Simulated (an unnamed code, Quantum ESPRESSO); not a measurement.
**BeS (F-43m): what a setting does to the phonons**

Aim: how the phonons of BeS (F-43m) move with one setting, and at what cost.

Calculated with Quantum ESPRESSO 7.5; DFT LDA, scalar-relativistic, plane waves, PseudoDojo norm-conserving pseudopotentials.

The database entry behind the starting cell differs from later determinations by our own check (0.1 to 0.3 % short, probably kX units), so it need not match the best structure at ambient conditions.

## (1) Starting point

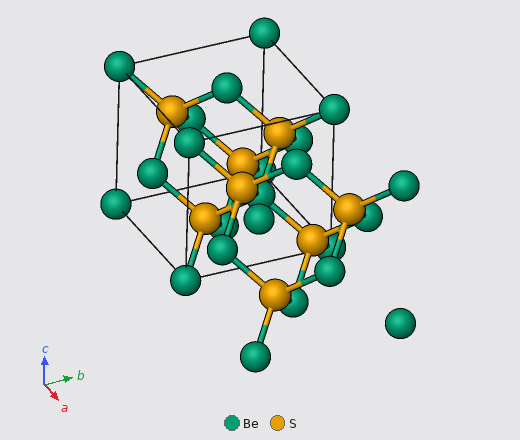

The cell as given, slightly off an axis (beryllium teal, sulfur orange). 2×1×1 cells are drawn. This picture shows the conventional cell, with its axes. Bonds to atoms that aren't drawn are left out. Some periodic images of atoms are drawn too.

Structure file:

```cif
data_structure
_symmetry_space_group_name_H-M 'P 1'
_symmetry_Int_Tables_number 1
_cell_length_a 3.4295
_cell_length_b 3.4295
_cell_length_c 3.4295
_cell_angle_alpha 60.000
_cell_angle_beta 60.000
_cell_angle_gamma 60.000
_cell_volume 28.52
loop_
_atom_site_label
_atom_site_type_symbol
_atom_site_fract_x
_atom_site_fract_y
_atom_site_fract_z
_atom_site_occupancy
Be1 Be 0.00000 0.00000 0.00000 1
S2 S 0.25000 0.25000 0.25000 1
```

## (2) A first look

A cheap run with smearing and empty bands tells whether the crystal has a gap, which decides between fixed occupations and smearing later on.

Contents of probe.in:

```
 &control
    calculation='scf',
    prefix='x',
    outdir='./tmp',
    pseudo_dir='./pseudo',
    tprnfor=.true.,
    tstress=.true.,
    verbosity='high',
 /
 &system
    ibrav=0,
    nat=2,
    ntyp=2,
    ecutwfc=88.0,
    occupations='smearing',
    smearing='gaussian',
    degauss=0.01,
 /
 &electrons
    conv_thr=1.0d-07,
    mixing_beta=0.7,
    electron_maxstep=100,
 /
ATOMIC_SPECIES
 Be      9.0122  Be.upf
 S      32.0600  S.upf
CELL_PARAMETERS angstrom
    -2.425000000    0.000000000    2.425000000
     0.000000000    2.425000000    2.425000000
    -2.425000000    2.425000000    0.000000000
ATOMIC_POSITIONS crystal
 Be     0.000000000   0.000000000   0.000000000
 S      0.250000000   0.250000000   0.250000000
K_POINTS automatic
 6 6 6 0 0 0
```

The run is started by

```
$ OMP_NUM_THREADS=1 mpirun -n 4 pw.x -nk 4 -in probe.in > probe.out
```

What it wrote:

```text
[banners, grids, parts of the stress and lines that vanish by symmetry left out]
Program PWSCF v.7.5
     Message from routine setup:
     using ibrav=0 with symmetry is DISCOURAGED, use correct ibrav instead
[...]
kinetic-energy cutoff     =      88.0000  Ry
     charge density cutoff     =     352.0000  Ry
     scf convergence threshold =      1.0E-07
[...]
Exchange-correlation= SLA  PW   NOGX NOGC
                           (   1   4   0   0   0   0   0)
[...]
24 Sym. Ops. (no inversion) found
[...]
(     0          1          0      )
                  (     0          0          1      )
[...]
(  0.0000000  1.0000000  0.0000000 )
                  ( -0.0000000 -0.0000000  1.0000000 )
[...]
(     1          0         -1      )
                  (     0          0         -1      )
[...]
(  0.0000000  1.0000000  0.0000000 )
[...]
(    -1          0          1      )
                  (    -1          0          0      )
[...]
( -0.0000000 -0.0000000  1.0000000 )
                  (  0.0000000 -1.0000000 -0.0000000 )
[...]
number of k points=    16  Gaussian smearing, width (Ry)=  0.0100
[...]
End of self-consistent calculation
[...]
the Fermi energy is     6.9450 ev
!    total energy              =     -49.94153016 Ry
[...]
convergence has been achieved in   5 iterations
[...]
atom    1 type  1   force =    -0.00000000   -0.00000000    0.00000000
     atom    2 type  2   force =     0.00000000    0.00000000   -0.00000000
[...]
Total force =     0.000000     Total SCF correction =     0.000000
[...]
total   stress  (Ry/bohr**3)                   (kbar)     P=      -32.00
[...]
XML data file, charge density, pseudopotentials, collected wavefunctions

   JOB DONE.
```

It took 3 s on 4 MPI ranks of Arm Neoverse N1, shared host; 12 s of CPU time.

Read from the output:

| Quantity | Value |
| --- | --- |
| volume per atom | 14.26 Å³ |
| pressure | -3.200 GPa |
| gap on the k-mesh | 2.903 eV |

A gap of 2.9 eV opens on this mesh, so the crystal is taken as an insulator; the start stands at -3.2 GPa.

## (3) Relaxation

Frequencies change by per cents with a per cent of volume, so the structure is first brought to rest at this level of theory.

Contents of relax.in:

```
 &control
    calculation='vc-relax',
    prefix='x',
    outdir='./tmp',
    pseudo_dir='./pseudo',
    tprnfor=.true.,
    tstress=.true.,
    forc_conv_thr=2.0d-05,
    etot_conv_thr=1.0d-07,
    nstep=40,
 /
 &system
    ibrav=0,
    nat=2,
    ntyp=2,
    ecutwfc=88.0,
    occupations='fixed',
    nbnd=7,
 /
 &electrons
    conv_thr=1.0d-11,
    mixing_beta=0.7,
    electron_maxstep=100,
 /
 &ions
 /
 &cell
    press_conv_thr=0.1,
 /
ATOMIC_SPECIES
 Be      9.0122  Be.upf
 S      32.0600  S.upf
CELL_PARAMETERS angstrom
    -2.425000000    0.000000000    2.425000000
     0.000000000    2.425000000    2.425000000
    -2.425000000    2.425000000    0.000000000
ATOMIC_POSITIONS crystal
 Be     0.000000000   0.000000000   0.000000000
 S      0.250000000   0.250000000   0.250000000
K_POINTS automatic
 8 8 8 0 0 0
```

The run is started by

```
$ OMP_NUM_THREADS=1 mpirun -n 4 pw.x -nk 4 -in relax.in > relax.out
```

What it wrote:

```text
[banners, grids, parts of the stress and lines that vanish by symmetry left out]
[banner, memory and clock lines left out]
Program PWSCF v.7.5

[...]
kinetic-energy cutoff     =      88.0000  Ry
     charge density cutoff     =     352.0000  Ry
     scf convergence threshold =      1.0E-11
[...]
energy convergence thresh.=      1.0E-07
     force convergence thresh. =      2.0E-05
     press convergence thresh. =      1.0E-01
     Exchange-correlation= SLA  PW   NOGX NOGC
                           (   1   4   0   0   0   0   0)
[...]
24 Sym. Ops. (no inversion) found
[...]
number of k points=    29
[...]
End of self-consistent calculation
[...]
highest occupied, lowest unoccupied level (ev):     5.3562    8.2604
!    total energy              =     -49.94174358 Ry
[...]
convergence has been achieved in  10 iterations
[...]
atom    1 type  1   force =    -0.00000000   -0.00000000   -0.00000000
     atom    2 type  2   force =     0.00000000    0.00000000    0.00000000
     Total force =     0.000000     Total SCF correction =     0.000000
[...]
total   stress  (Ry/bohr**3)                   (kbar)     P=      -32.42
[...]
number of bfgs steps    =   0
[...]
CELL_PARAMETERS (angstrom)
[...]
ATOMIC_POSITIONS (crystal)
Be               0.0000000000       -0.0000000000        0.0000000000
S                0.2500000000        0.2500000000        0.2500000000
[...]
New effective cutoffs (rho, wfc):  355.45   88.95
[...]
End of self-consistent calculation
[...]
highest occupied, lowest unoccupied level (ev):     5.5510    8.4197
!    total energy              =     -49.94227757 Ry
[...]
convergence has been achieved in   6 iterations
[...]
atom    1 type  1   force =    -0.00000000    0.00000000   -0.00000000
     atom    2 type  2   force =     0.00000000   -0.00000000    0.00000000
     Total force =     0.000000     Total SCF correction =     0.000000
[...]
total   stress  (Ry/bohr**3)                   (kbar)     P=      -17.02
[...]
number of bfgs steps    =   1
[...]
CELL_PARAMETERS (angstrom)
[...]
ATOMIC_POSITIONS (crystal)
Be              -0.0000000000       -0.0000000000        0.0000000000
S                0.2500000000        0.2500000000        0.2500000000
[...]
New effective cutoffs (rho, wfc):  359.74   90.03
[...]
End of self-consistent calculation
[...]
highest occupied, lowest unoccupied level (ev):     5.7664    8.5951
!    total energy              =     -49.94246620 Ry
[...]
convergence has been achieved in   8 iterations
[...]
atom    1 type  1   force =     0.00000000    0.00000000    0.00000000
     atom    2 type  2   force =    -0.00000000    0.00000000   -0.00000000
     Total force =     0.000000     Total SCF correction =     0.000000
[...]
total   stress  (Ry/bohr**3)                   (kbar)     P=        0.85
[...]
number of bfgs steps    =   2
[...]
CELL_PARAMETERS (angstrom)
[...]
ATOMIC_POSITIONS (crystal)
[...]
New effective cutoffs (rho, wfc):  359.54   89.98
[...]
End of self-consistent calculation
[...]
highest occupied, lowest unoccupied level (ev):     5.7562    8.5868
!    total energy              =     -49.94246664 Ry
[...]
convergence has been achieved in   6 iterations
[...]
atom    1 type  1   force =     0.00000000   -0.00000000    0.00000000
     atom    2 type  2   force =    -0.00000000    0.00000000   -0.00000000
     Total force =     0.000000     Total SCF correction =     0.000000
[...]
total   stress  (Ry/bohr**3)                   (kbar)     P=       -0.02
[...]
number of bfgs steps    =   3
[...]
small trust_radius: resetting bfgs history
[...]
CELL_PARAMETERS (angstrom)
[...]
ATOMIC_POSITIONS (crystal)
[...]
New effective cutoffs (rho, wfc):  359.54   89.98
[...]
End of self-consistent calculation
[...]
highest occupied, lowest unoccupied level (ev):     5.7563    8.5869
!    total energy              =     -49.94246665 Ry
[...]
convergence has been achieved in   3 iterations
[...]
atom    1 type  1   force =     0.00000000   -0.00000000    0.00000000
     atom    2 type  2   force =     0.00000000    0.00000000    0.00000000
     Total force =     0.000000     Total SCF correction =     0.000000
[...]
total   stress  (Ry/bohr**3)                   (kbar)     P=       -0.01
[...]
bfgs converged in   5 scf cycles and   4 bfgs steps
[...]
End of BFGS Geometry Optimization
     Final enthalpy           =     -49.9424666451 Ry
     File ./tmp/x.bfgs deleted, as requested
[...]
CELL_PARAMETERS (angstrom)
[...]
ATOMIC_POSITIONS (crystal)
Be              -0.0000000000       -0.0000000000        0.0000000000
S                0.2500000000        0.2500000000        0.2500000000
[...]
Final scf calculation at the relaxed structure.
[...]
kinetic-energy cutoff     =      88.0000  Ry
     charge density cutoff     =     352.0000  Ry
     scf convergence threshold =      1.0E-13
[...]
press convergence thresh. =      1.0E-01
     Exchange-correlation= SLA  PW   NOGX NOGC
                           (   1   4   0   0   0   0   0)
[...]
24 Sym. Ops. (no inversion) found
[...]
number of k points=    29
[...]
c_bands:  1 eigenvalues not converged
     c_bands:  2 eigenvalues not converged
     c_bands:  1 eigenvalues not converged
     c_bands:  1 eigenvalues not converged
[...]
End of self-consistent calculation
[...]
highest occupied, lowest unoccupied level (ev):     5.7563    8.5869
!    total energy              =     -49.94246277 Ry
[...]
convergence has been achieved in  11 iterations
[...]
atom    1 type  1   force =     0.00000000   -0.00000000    0.00000000
     atom    2 type  2   force =    -0.00000000   -0.00000000    0.00000000
     Total force =     0.000000     Total SCF correction =     0.000000
[...]
total   stress  (Ry/bohr**3)                   (kbar)     P=       -0.08
[...]
XML data file, charge density, pseudopotentials, collected wavefunctions
```

Elapsed: 25 s, on 4 MPI ranks; 1.7 min of CPU time.

Step by step:

| step | energy less that of the first step (eV) | largest force (eV/Å) | pressure (GPa) | volume (Å³) |
| --- | --- | --- | --- | --- |
| 1 | 0.0000 | 0.0000 | -3.24 | 28.52 |
| 2 | -0.0073 | 0.0000 | -1.70 | 28.05 |
| 3 | -0.0098 | 0.0000 | 0.08 | 27.55 |
| 4 | -0.0098 | 0.0000 | 0.00 | 27.57 |
| 5 | -0.0098 | 0.0000 | 0.00 | 27.57 |
| 6 | -0.0098 | 0.0000 | -0.01 | 27.57 |

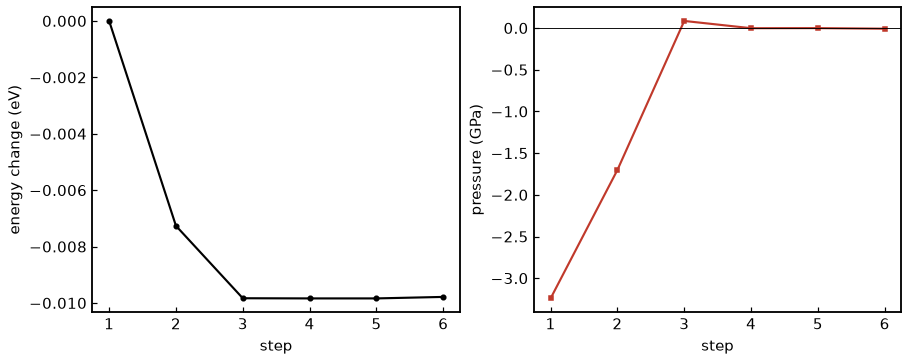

Energy and pressure along the relaxation.

| conventional cell, symmetrised | before | after | change |
| --- | --- | --- | --- |
| a (Å) | 4.850 | 4.796 | -1.1 % |
| b (Å) | 4.850 | 4.796 | -1.1 % |
| c (Å) | 4.850 | 4.796 | -1.1 % |
| volume (Å³/atom) | 14.26 | 13.79 | -3.3 % |

Final coordinates:

```xyz
2
Lattice="-2.3979 0.0000 2.3979 0.0000 2.3979 2.3979 -2.3979 2.3979 0.0000" Properties=species:S:1:pos:R:3 pbc="T T T"
Be    0.0000    0.0000    0.0000
S    -1.1989    1.1989    1.1989
```

The last row of the table of steps is pw.x's closing run on a basis chosen anew for the final cell, so its energy can jump.

This step gave:

| Item | Value |
| --- | --- |
| volume per atom | 13.79 Å³ |
| pressure | -0.008 GPa |
| gap on the k-mesh | 2.831 eV |

The volume changes by -3.3 % from the cell with which this run began.

## (4) Ground state

Perturbation theory inherits every error of the wavefunctions, so the threshold is set near the limit of the arithmetic. With a gap, occupations are fixed, which also allows the response to an electric field.

Contents of scf.in:

```
 &control
    calculation='scf',
    prefix='x',
    outdir='./tmp',
    pseudo_dir='./pseudo',
    tprnfor=.true.,
    tstress=.true.,
 /
 &system
    ibrav=0,
    nat=2,
    ntyp=2,
    ecutwfc=88.0,
    occupations='fixed',
    nbnd=7,
 /
 &electrons
    conv_thr=1.0d-12,
    mixing_beta=0.7,
    electron_maxstep=100,
 /
ATOMIC_SPECIES
 Be      9.0122  Be.upf
 S      32.0600  S.upf
CELL_PARAMETERS angstrom
    -2.397874952    0.000000000    2.397874952
     0.000000000    2.397874952    2.397874952
    -2.397874952    2.397874952    0.000000000
ATOMIC_POSITIONS crystal
 Be     0.000000000   0.000000000   0.000000000
 S      0.250000000   0.250000000   0.250000000
K_POINTS automatic
 8 8 8 0 0 0
```

The run is started by

```
$ OMP_NUM_THREADS=1 mpirun -n 4 pw.x -nk 4 -in scf.in > scf.out
```

What it wrote:

```text
[banners, grids, parts of the stress and lines that vanish by symmetry left out]
[banner, memory and clock lines left out]
Program PWSCF v.7.5

[...]
kinetic-energy cutoff     =      88.0000  Ry
     charge density cutoff     =     352.0000  Ry
     scf convergence threshold =      1.0E-12
[...]
Exchange-correlation= SLA  PW   NOGX NOGC
                           (   1   4   0   0   0   0   0)
[...]
24 Sym. Ops. (no inversion) found
[...]
number of k points=    29
[...]
End of self-consistent calculation
[...]
highest occupied, lowest unoccupied level (ev):     5.7563    8.5869
!    total energy              =     -49.94246277 Ry
[...]
convergence has been achieved in  10 iterations
[...]
atom    1 type  1   force =     0.00000000   -0.00000000    0.00000000
     atom    2 type  2   force =     0.00000000   -0.00000000   -0.00000000
     Total force =     0.000000     Total SCF correction =     0.000000
[...]
total   stress  (Ry/bohr**3)                   (kbar)     P=       -0.08
[...]
XML data file, charge density, pseudopotentials, collected wavefunctions
```

The job ended after 6.6 s (4 MPI ranks; 26 s of CPU time).

The cell stands at -0.008 GPa, close enough for phonons.

(Part 1 of 5 ends here.)

[Host names and launcher messages were left out of these logs when they were recorded.]

[Logs are printed without paths, hosts, clocks, repeated set-up lines and the standing remarks that a program may print on its own settings, such as how far it seeks lower states.]

[Hosts, paths, dates, database ids (printed as entryN), source tags and the programs' standing remarks are cut or masked in the printed files.]
